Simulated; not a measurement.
## Band gap of LuBrO (layers cut from the bulk crystal) from density functionals to GW

Aim: the gap of LuBrO (layers cut from the bulk crystal) at several levels of theory on one structure, with the time that each takes.

Calculated with an electronic-structure code; density functionals, hybrids and G0W0, plane waves, PAW.

In doubt: one-shot GW on d or f shells is unsure (step 5), so the values of those runs are not to be relied on.

### 1. The structure

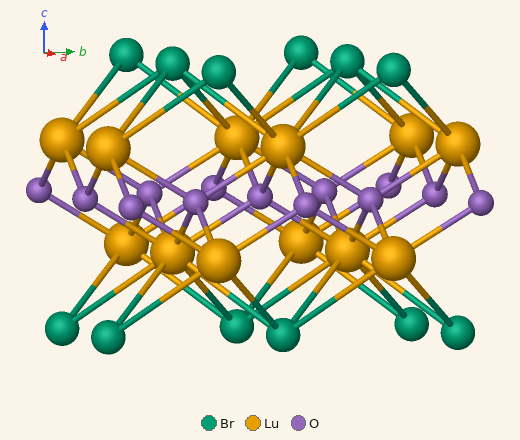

The starting structure, seen from the side, with the c axis up (bromine teal, lutetium orange, oxygen purple). 2×2×1 cells are drawn. Some periodic images of atoms are drawn too.

The cell holds 6 atoms: 2 Br, 2 Lu and 2 O. Its edges and angles: a = 3.697 Å, b = 3.697 Å, c = 34.200 Å, α = 90.0°, β = 90.0°, γ = 90.0°. It derives from LuBrO. Vacuum lies along c.

The structure was relaxed with PBEsol-D3(BJ). At the settings of the band run the largest force is still 0.08 eV/Å. The runs that relaxed it are not among those shown. Spin-orbit coupling is left out unless a step names it. The Coulomb interaction is cut off across the vacuum.

### 2. PBEsol on the 6×6×1 mesh

The cheap functional maps the bands first; the places of the edges decide which points the dearer methods must see.

This step: DFT, PBEsol, plane waves, PAW; PAW set soft_1.

File input.yaml:

```yaml
crystal:
  lattice:
    - [3.696852347, 0.0, 0.0]
    - [0.0, 3.696852347, 0.0]
    - [0.0, 0.0, 34.2]
  atoms:
    - { symbol: Br, position: [0.5, 0.0, 0.4197104177] }
    - { symbol: Lu, position: [0.0, 0.5, 0.467370473] }
    - { symbol: O, position: [0.5, 0.5, 0.5] }
    - { symbol: O, position: [0.0, 0.0, 0.5] }
    - { symbol: Lu, position: [0.5, 0.0, 0.532629527] }
    - { symbol: Br, position: [0.0, 0.5, 0.5802895823] }
  periodic: [true, true, false]
kpoints:
  mp_grid: { grid: [6, 6, 1] }
  band_path:
    path: [[0, 0, 0], [0.5, 0, 0], [0.5, 0.5, 0], [0, 0.5, 0], [0, 0, 0]]
    npoints: 10
hamiltonian:
  xc: pbesol
  pseudopotentials: { kind: paw, paw: { folder: soft_1 }, xc_functional: pbe }
scf:
  occupations: { method: fermi_dirac, width: 0.02 }
  n_extra_bands: 6
output:
  eigenvalues: true
  forces: true
  stress: true
  write_density: true
  write_potential: true
  elf: true
  volumetric_format: npy
```

The run is started by

```bash
dft run input.yaml --threads 3 --pin off --max-ram 92160MiB --backend cuda --events-out ev --progress --plain --runs-dir out --devices 1 --max-vram 13GiB
```

Numbers of over 12 decimals in the logs are rounded to 6 here.

What it wrote:

```text
scf.n_extra_bands = 6 over 38 filled bands (N_el = 76.0): the run solves 44 bands
GPUs: using 1 of 1 available (devices: 1).
Engine: dft, x86_64-unknown-linux-gnu
Pseudopotentials: kind: paw
Pseudopotential: Br, paw, valence charge 7, recommended cutoff 420 eV (normal), soft_1/Br.paw
Pseudopotential: Lu, paw, valence charge 25, recommended cutoff 420 eV (normal), soft_1/Lu.paw
Pseudopotential: O, paw, valence charge 6, recommended cutoff 420 eV (normal), soft_1/O.paw
Functional definition: PBEsol
  exchange = pbesol_x
  correlation = pbesol_c
device memory: the entry about to start is reckoned to put 5.7 GiB on a device that reports 6.6 GiB free
GPU FFT provider: cuFFT
GPU libraries: cuBLAS 13.8.2, cuFFT 12.4.0, cuSOLVER 12.3.4
Crystal: 6 atoms, lattice volume = 467.402 Å³
Basis set: ecut = 420 eV, 9147 PW (Γ), exchange–correlation on 50×50×480 points (8 copies of the dense FFT grid, shifted against one another)
Bands: 44, of which v1, the nominal top of the filled ones, is band 38 counted from 1 (37 counted from 0)
Symmetry: 16 space group operations
Space group: P4/nmm (ITA 129), of the structure as read, at distance tolerance 7.8e-5 Å
k-points: 10 of 36
Non-local potential: Br, projectors of the file, l = 0: 2, l = 1: 2, l = 2: 2
Non-local potential: Lu, projectors of the file, l = 0: 3, l = 1: 2, l = 2: 2, l = 3: 3
Non-local potential: O, projectors of the file, l = 0: 2, l = 1: 2, l = 2: 1
PAW form: soft (Blöchl's): semilocal exchange-correlation on the pseudo side does not see the compensation charge
PAW frozen core: Br, regenerated for the run's functional, and the local potential with it (the file was generated under x = pbe(κ = 0.804, μ = 0.219515), c = pbe(β = 0.066725))
PAW frozen core: Lu, regenerated for the run's functional, and the local potential with it (the file was generated under x = pbe(κ = 0.804, μ = 0.219515), c = pbe(β = 0.066725))
PAW frozen core: O, regenerated for the run's functional, and the local potential with it (the file was generated under x = pbe(κ = 0.804, μ = 0.219515), c = pbe(β = 0.066725))
PAW one-centre angular grid: Br, 110 points (default); XC on 64 Gauss nodes
PAW one-centre angular grid: Lu, 590 points (default); XC on 64 Gauss nodes
PAW one-centre angular grid: O, 110 points (default); XC on 64 Gauss nodes
Initial density: superposition of atomic densities (neutral atoms: chi_scale 0, normalization atom)
Initial wavefunctions: pseudopotential atomic-orbital guess
GPU buffer pool allocated for 150000 grid points (all kernels)
GPU transforms: local potential and band sums: pruned to the plane-wave sphere, on 25×25×240
Functional: x = pbesol(κ = 0.804, μ = 0.123457), c = pbesol(β = 0.046)
SCF iter   1: F=—  HF=-35836.230632 eV  |F-HF|=—  |Δ(HF+E_count)|=         —  Δρ=5.56e-2  dr2=1.93e1  ethr=3.10e-3  ⟨swp⟩=13.2  Hψ=2891  notcnv=0
preconditioner: auto → Resta (q_TF=auto, 2.016 Å⁻¹)  ε∞=2.1  [insulator: Δε(μ)=4.467 eV  Ē_g=13.930 eV  σ=0.020 eV  W_gap=1.00  n_scr=64 (ndim 8)  ℏωp=14.6 eV  f_vac=0.742  D(μ)=0.00/eV (n_scr^D=0)  ε∞_Penn≈2.1  vacuum switching on, ρ_ref=1.4e-2 e/Å³]
SCF iter   2: F=—  HF=-35831.783924 eV  |F-HF|=—  |Δ(HF+E_count)|=    4.45e0  Δρ=3.42e-2  dr2=3.13e0  ethr=3.10e-3  ⟨swp⟩=7.7  Hψ=1432  notcnv=0  defer=18
SCF iter   3: F=—  HF=-35831.126328 eV  |F-HF|=—  |Δ(HF+E_count)|=   6.58e-1  Δρ=9.11e-3  dr2=3.32e-1  ethr=3.10e-3  ⟨swp⟩=4.6  Hψ=1082  notcnv=0  defer=17
SCF iter   4: F=—  HF=-35831.108003 eV  |F-HF|=—  |Δ(HF+E_count)|=   1.83e-2  Δρ=4.58e-3  dr2=8.20e-2  ethr=4.37e-4  ⟨swp⟩=5.3  Hψ=1205  notcnv=0  defer=17
SCF iter   5: F=—  HF=-35831.057119 eV  |F-HF|=—  |Δ(HF+E_count)|=   5.09e-2  Δρ=1.71e-3  dr2=1.67e-2  ethr=1.08e-4  ⟨swp⟩=4.6  Hψ=1201  notcnv=0  defer=17
SCF iter   6: F=—  HF=-35831.053394 eV  |F-HF|=—  |Δ(HF+E_count)|=   3.72e-3  Δρ=7.65e-4  dr2=3.35e-3  ethr=2.20e-5  ⟨swp⟩=5.0  Hψ=1139  notcnv=0  defer=17
SCF iter   7: F=—  HF=-35831.052951 eV  |F-HF|=—  |Δ(HF+E_count)|=   4.44e-4  Δρ=1.11e-4  dr2=7.58e-5  ethr=4.41e-6  ⟨swp⟩=2.4  Hψ=802  notcnv=0  defer=17
SCF iter   8: F=—  HF=-35831.052833 eV  |F-HF|=—  |Δ(HF+E_count)|=   1.17e-4  Δρ=3.50e-5  dr2=4.64e-6  ethr=9.97e-8  ⟨swp⟩=3.2  Hψ=1086  notcnv=0  defer=17
SCF iter   9: F=—  HF=-35831.052837 eV  |F-HF|=—  |Δ(HF+E_count)|=   3.71e-6  Δρ=1.48e-5  dr2=1.28e-6  ethr=6.10e-9  ⟨swp⟩=3.0  Hψ=1060  notcnv=0  defer=17
SCF iter  10: F=-35831.052837 eV  HF=-35831.052837 eV  |F-HF|=4.90e-8  |Δ(HF+E_count)|=   7.54e-8  Δρ=4.02e-6  dr2=8.21e-8  ethr=1.32e-10  ⟨swp⟩=29.5  Hψ=7015  notcnv=0
SCF 1 converged in 10 iterations: F = -35831.052837 eV  dr2 = 8.21e-8
[...]
device memory: the entry about to start is reckoned to put 4.2 GiB on a device that reports 7.0 GiB free
NSCF: frozen V_eff on 41 k-points
SCF converged after 10 iterations
Free energy (F): -35831.052837 eV
Harris-Foulkes:  -35831.052837 eV  (|F-HF|=4.90e-8)
Internal energy: -35831.052837 eV  (E = F + TS)
E sigma→0 (E₀):  -35831.052837 eV
Fermi energy:    -4.897371 eV
--- Per-component energies (eV) ---
  E_band       = -1270.032363
  E_kinetic    = 1445.821801
  E_local      = -273953.033727  (includes V_loc(G=0)·N_el)
  E_nonlocal   = 1581.472198
  E_hartree    = 135056.429441
  E_xc         = -948.660684
  E_vxc        = -910.135151  (∫ρ·V_xc dr)
  E_paw        = -19453.609525  (= ΣΔE_a)
  E_vpaw       = 453.004981  (= ΣTr[D̂ρ^β])
  E_aug_tail   = 0.001538  (compensation charges beyond the density's cutoff)
  E_ewald      = 120437.887235
  E_core_change = 2.638887  (= ΣΔE_core)
  E_smearing   = -0.000000  (= −TS)
  E_closure    = 0.000000  (closes the sum)
  Σ components = -35831.052837   (vs F -35831.052837, Δ=0.00e0)
--- Forces (eV/Å), atoms counted from 1 ---
  atom   1  Br     0.00000000     0.00000000    -0.07584456
  atom   2  Lu     0.00000000     0.00000000    -0.03496062
  atom   3  O      0.00000000     0.00000000     0.00000000
  atom   4  O      0.00000000     0.00000000     0.00000000
  atom   5  Lu     0.00000000     0.00000000     0.03496062
  atom   6  Br     0.00000000     0.00000000     0.07584456
  max |Σ_I F_I| component: 1.39e-17 eV/Å
--- 2D stress c σ (N/m, compression-positive) ---
        1.332181       0.000000       0.000000
        0.000000       1.332181       0.000000
        0.000000       0.000000       0.000000
  P = ½ c Tr σ = 1.3322 N/m
--- Band table (eV; the first three rows and the last of 10) ---
  k-point 0: bands = [... 34 lower, -7.6262, -7.5205, -7.0746, -7.0746, -2.7350, -2.5440, -1.5525 (-1.5525°), -1.1750 (-1.1750°), ... 2 higher]
  k-point 1: bands = [... 34 lower, -7.6019, -7.4685, -7.4060, -7.1520, -2.0680, -1.8268, -1.0880 (-1.0880°), -0.9746 (-0.9746°), ... 2 higher]
  k-point 2: bands = [... 34 lower, -7.6270, -7.5522, -7.4999, -7.2243, -1.3351, -1.3324, -1.0349, -0.8800, ... 2 higher]
  k-point 9: bands = [... 34 lower, -7.7623, -7.7623, -7.4858, -7.4858, -2.1300, -2.1300, -0.5598, -0.5598, ... 2 higher]
  ° read free of the cell's end (the report's vacuum.weakly_bound_levels)
```

Run time: 19 s. Hardware: 1 × NVIDIA H100 80GB HBM3 (shared by 6 runs) with 3 threads of AMD EPYC 7R13 (Zen 3), shared host; peak memory 1.1 GiB.

This step gave:

```yaml
filled_bands: 38
gap: 4.340 eV
valence_top_at: Γ
conduction_bottom_at: Γ
least_direct_gap: 4.340 eV
cell_height: 34.2 Å
thickness_between_outer_atoms: 5.492 Å
ionisation_potential_top_face: 7.075 eV
electron_affinity_top_face: 2.735 eV
```

The gap is direct, at Γ.

### 3. PBEsol+SOC on the 6×6×1 mesh

The many-body steps leave out spin-orbit coupling, so its effect is taken from a two-component run, with twice the bands.

This step: DFT, PBEsol with spin-orbit coupling, plane waves, PAW; PAW set soft_1.

File input.yaml:

```yaml
crystal:
  lattice:
    - [3.696852347, 0.0, 0.0]
    - [0.0, 3.696852347, 0.0]
    - [0.0, 0.0, 34.2]
  atoms:
    - { symbol: Br, position: [0.5, 0.0, 0.4197104177] }
    - { symbol: Lu, position: [0.0, 0.5, 0.467370473] }
    - { symbol: O, position: [0.5, 0.5, 0.5] }
    - { symbol: O, position: [0.0, 0.0, 0.5] }
    - { symbol: Lu, position: [0.5, 0.0, 0.532629527] }
    - { symbol: Br, position: [0.0, 0.5, 0.5802895823] }
  periodic: [true, true, false]
kpoints:
  mp_grid: { grid: [6, 6, 1] }
  band_path:
    path: [[0.0, 0.0, 0.0], [0.5, 0.0, 0.0], [0.5, 0.5, 0.0], [0.0, 0.5, 0.0]]
    npoints: 1
hamiltonian:
  xc: pbesol
  pseudopotentials: { kind: paw_fr, paw: { folder: soft_1 }, xc_functional: pbe }
scf:
  occupations: { method: fixed }
  n_extra_bands: 12
magnetization:
  noncollinear: true
  spin_orbit: true
output:
  eigenvalues: true
  forces: true
  stress: true
```

What it wrote:

```text
[...]
GPUs: using 1 of 1 available (devices: 1).
[...]
non-collinear run that drives no moment, with spin-orbit: no starting moment large enough to seed its density (crystal.atoms[].spin), no starting occupations that ask for one, no magnetisation constraint and no magnetic field, so the semilocal B_xc is pinned to zero
[...]
GPU FFT provider: cuFFT
GPU libraries: cuBLAS 13.8.2, cuFFT 12.4.0, cuSOLVER 12.3.4
Crystal: 6 atoms, lattice volume = 467.402 Å³
Basis set: ecut = 420 eV, 9147 PW (Γ), exchange–correlation on 50×50×480 points (8 copies of the dense FFT grid, shifted against one another)
Bands: 88, of which v1, the nominal top of the filled ones, is band 76 counted from 1 (75 counted from 0)
Symmetry: 16 space group operations + 16 with time reversal
[...]
k-points: 10 of 36
[...]
atom   3  O      0.00000000     0.00000000     0.00000000
  atom   4  O      0.00000000     0.00000000    -0.00000000
  atom   5  Lu     0.00000000     0.00000000     0.01466042
  atom   6  Br     0.00000000     0.00000000     0.06956960
  max |Σ_I F_I| component: 0.00e0 eV/Å
--- 2D stress c σ (N/m, compression-positive) ---
        1.174342       0.000000       0.000000
        0.000000       1.174342       0.000000
        0.000000       0.000000       0.000000
  P = ½ c Tr σ = 1.1743 N/m
--- Band table (eV; the first three rows and the last of 10) ---
  k-point 0: bands = [... 72 lower, -7.1091, -7.1091, -6.9350, -6.9350, -2.7379, -2.7379, -2.5493, -2.5493, ... 8 higher]
  k-point 1: bands = [... 72 lower, -7.3243, -7.3243, -7.0844, -7.0844, -2.0926, -2.0926, -1.8169, -1.8169, ... 8 higher]
  k-point 2: bands = [... 72 lower, -7.3827, -7.3827, -7.1645, -7.1645, -1.4410, -1.4410, -1.2732, -1.2732, ... 8 higher]
  k-point 9: bands = [... 72 lower, -7.3848, -7.3848, -7.3848, -7.3848, -2.1511, -2.1511, -2.1511, -2.1511, ... 8 higher]
  ° read free of the cell's end (the report's vacuum.weakly_bound_levels)
[key lines of the parts left out:]
SCF converged after 10 iterations
Magnetization: |M| = 0.0000 μB,  M = (+0.0000, +0.0000, +0.0000) μB
Free energy (F): -35865.257652 eV
Fermi energy:    -6.935023 eV
```

Elapsed: 21 s, on 1 × NVIDIA H100 80GB HBM3 (shared by 6 runs) with 3 threads; peak memory 1.2 GiB.

Numbers from this step:

- gap: 4.197 eV
- valence top at: Γ
- conduction bottom at: Γ
- least direct gap: 4.197 eV
- cell height: 34.2 Å
- thickness between outer atoms: 5.492 Å
- ionisation potential (top face): 6.935 eV
- electron affinity (top face): 2.738 eV

The gap stands −0.14 eV against PBEsol.

### 4. HSE06 on the 6×6×1 mesh

HSE06 mixes in a quarter of exact exchange at short range. Exchange couples all pairs of k points, which makes a full band path dear, so levels are read on the mesh and at chosen points.

This step: DFT, HSE06, plane waves, PAW; PAW set soft_1.

input.yaml, the sections that differ from step 3:

```yaml
hamiltonian:
  xc: hse06
  pseudopotentials: { kind: paw, paw: { folder: soft_1 } }
scf:
  occupations: { method: fixed }
  n_extra_bands: 6
output:
  eigenvalues: true
# crystal, kpoints: as in step 3
# magnetization: removed
```

What it wrote:

```text
[...]
GPUs: using 1 of 1 available (devices: 1).
[...]
davidson cushion auto → on  (no smearing: the cushion is to keep the highest requested band from converging to the state above it; pin scf.eigensolver.cushion to override)
[...]
GPU FFT provider: cuFFT
GPU libraries: cuBLAS 13.8.2, cuFFT 12.4.0, cuSOLVER 12.3.4
Crystal: 6 atoms, lattice volume = 467.402 Å³
Basis set: ecut = 420 eV, 9147 PW (Γ)
[...]
k-point 0: bands = [... 34 lower, -8.4565, -8.4258, -7.9937, -7.9937, -2.1332, -1.9722, -0.9610, -0.3997, ... 2 higher]
  k-point 1: bands = [... 34 lower, -8.4570, -8.4230, -8.3698, -8.0374, -1.4706, -1.2694, -0.4698, -0.1430, ... 2 higher]
  k-point 2: bands = [... 34 lower, -8.6006, -8.5499, -8.3122, -8.0731, -0.7831, -0.7360, -0.2662, -0.1098, ... 2 higher]
  k-point 9: bands = [... 34 lower, -8.6740, -8.6740, -8.6737, -8.6737, -1.5959, -1.5959, 0.2539, 0.2539, ... 2 higher]
  the weakly bound empty levels are not read free of the cell's end (exact_exchange)
[key lines of the parts left out:]
Free energy (F): -36182.954497 eV
Fermi energy:    -7.993673 eV
```

Wall time 93 s (1 × NVIDIA H100 80GB HBM3 (shared by 6 runs) with 3 threads); peak memory 1.9 GiB.

This step gave:

```yaml
gap: 5.860 eV
valence_top_at: Γ
conduction_bottom_at: Γ
least_direct_gap: 5.860 eV
ionisation_potential_top_face: 7.994 eV
electron_affinity_top_face: 2.133 eV
```

The gap stands +1.52 eV against PBEsol.

### 5. G0W0@PBEsol, 6×6×1 mesh, 556 empty bands, screening to 65 eV, PAW set soft_1 files

Now the one-shot GW correction: screening in the RPA, then the self-energy of the levels asked for. This step takes PAW set soft_1 files.

This step: G0W0 on PBEsol, plane waves, PAW; PAW set soft_1.

input.yaml, as its differences from that of step 4:

```diff
@@ -15,12 +15,13 @@
   mp_grid: { grid: [6, 6, 1] }
-  band_path:
-    path: [[0.0, 0.0, 0.0], [0.5, 0.0, 0.0], [0.5, 0.5, 0.0], [0.0, 0.5, 0.0]]
-    npoints: 1
 hamiltonian:
-  xc: hse06
-  pseudopotentials: { kind: paw, paw: { folder: soft_1 } }
+  xc: pbesol
+  pseudopotentials: { kind: paw, paw: { folder: soft_1 }, xc_functional: pbe }
 scf:
   occupations: { method: fixed }
-  n_extra_bands: 6
-output:
-  eigenvalues: true
+  convergence: { dr2_threshold: 1.0e-10 }
+gw:
+  n_empty_bands: 556
+  ecut_chi: 65.0
+  qp_bands: [v2, c2]
+  qp_kpoints: band_edges
+  screening: { model: contour_deformation }
```

What it wrote:

```text
GPUs: using 1 of 1 available (devices: 1).
[...]
GPU FFT provider: cuFFT
GPU libraries: cuBLAS 13.8.2, cuFFT 12.4.0, cuSOLVER 12.3.4
Crystal: 6 atoms, lattice volume = 467.402 Å³
Basis set: ecut = 420 eV, 9147 PW (Γ)
Bands: 46, of which v1, the nominal top of the filled ones, is band 38 counted from 1 (37 counted from 0)
Symmetry: 16 space group operations
[...]
k-points: 10 of 36
[...]
1    40     -1.8266    -7.3488    -3.4407   -11.9038  0.8339    -0.6993    -0.7124  root
[...]
9    37     -7.4859   -35.9804     5.3727   -29.1097  0.7735    -9.0141    -8.9838  root
     9    38     -7.4859   -35.9804     5.3727   -29.1097  0.7735    -9.0141    -8.9838  root
     9    39     -2.1298    -6.2923    -3.5472   -10.9073  0.8307    -1.0496    -1.0620  root
     9    40     -2.1298    -6.2923    -3.5472   -10.9073  0.8307    -1.0496    -1.0620  root
[key lines of the parts left out:]
SCF converged after 13 iterations
Free energy (F): -35831.052893 eV
Fermi energy:    -7.074610 eV
```

The job ended after 2.4 min (1 × NVIDIA H100 80GB HBM3 (shared by 6 runs) with 3 threads; peak memory 2.6 GiB; 4.1 min of CPU time).

This step gave:

```yaml
bands_summed: 594
plane_waves_in_the_screening_matrix: 593
g0w0_gap_on_the_mesh: 6.588 eV
k_of_the_valence_top: 0, 0, 0
k_of_the_conduction_bottom: 0, 0, 0
starting_gap_on_the_mesh: 4.340 eV
least_direct_g0w0_gap_on_the_computed_points: 6.588 eV
```

The gap on the mesh goes from 4.34 eV to 6.59 eV, a correction of +2.25 eV. Between the two edge states, bare exchange in place of the xc potential would open the gap by 9.61 eV, and correlation takes back 7.36 eV.

### 6. Gap and cost by level

Times are wall times on 1 × NVIDIA H100 80GB HBM3 (shared by 6 runs) with 3 threads of AMD EPYC 7R13 (Zen 3), shared host, good to a factor of about two. G0W0 rows are gaps on the mesh, lowered by the amount that the mesh misses the start's edges, a rough step that assumes the same correction there, and left as they are where G0W0 moved an edge. Each GW time includes its own self-consistent start, and the row with a band path holds that path's cost.

| level | mesh | empty bands, cutoff | gap (eV) | least direct gap (eV) | time |
| --- | --- | --- | --- | --- | --- |
| PBEsol | 6×6×1 | - | 4.34 | 4.34 | 19 s |
| PBEsol+SOC | 6×6×1 | - | 4.20 | 4.20 | 21 s |
| HSE06 | 6×6×1 | - | 5.86 | 5.86 | 93 s |
| G0W0@PBEsol | 6×6×1 | 556, 65 eV | 6.59 | - | 2.4 min |

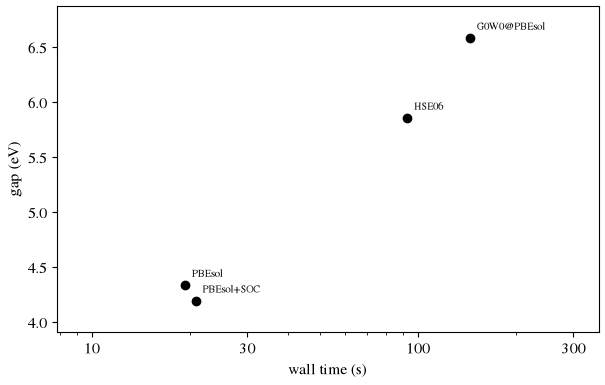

Gap against wall time for each level.

### 7. Results

| Item | Value |
| --- | --- |
| PBEsol | 4.34 eV |
| PBEsol+SOC | 4.20 eV |
| HSE06 | 5.86 eV |
| G0W0@PBEsol | 6.59 eV (594 bands) |
| how G0W0 is read | gap on the mesh, lowered by the amount that the mesh misses the start's edges, a rough step that assumes the same correction there |
| known limits | not at the basis limit; coarse mesh for a sheet; no spin-orbit coupling |

In words: No functional comes within 0.25 eV of G0W0@PBEsol. Of the functionals, HSE06 lies nearest G0W0@PBEsol (−0.73 eV). Spin-orbit coupling changes the PBEsol gap by −0.14 eV; only rows marked SOC hold it. Bands and cutoff are finite, so the gap is not at the basis limit. The miss can reach some tenths of an eV and take either sign; the mesh is an error of its own. The mesh in the plane is coarse for a sheet; gap and any exciton binding can still move on denser ones.

[Paths, hosts, dates, memory and timing lines, banners, echoed tables and standing remarks are left out of the program output.]

[Logs are printed without paths, hosts, clocks, repeated set-up lines and the standing remarks that a program may print on its own settings, such as how far it seeks lower states.]

[Runs of the session that timed out or met a known fault of the program may be left out.]

[Cells called generated may have been cut or substituted from an entry of the Crystallography Open Database or the Materials Project.]

[Hosts, paths, dates, database ids (printed as entryN), source tags and the programs' standing remarks are cut or masked in the printed files.]
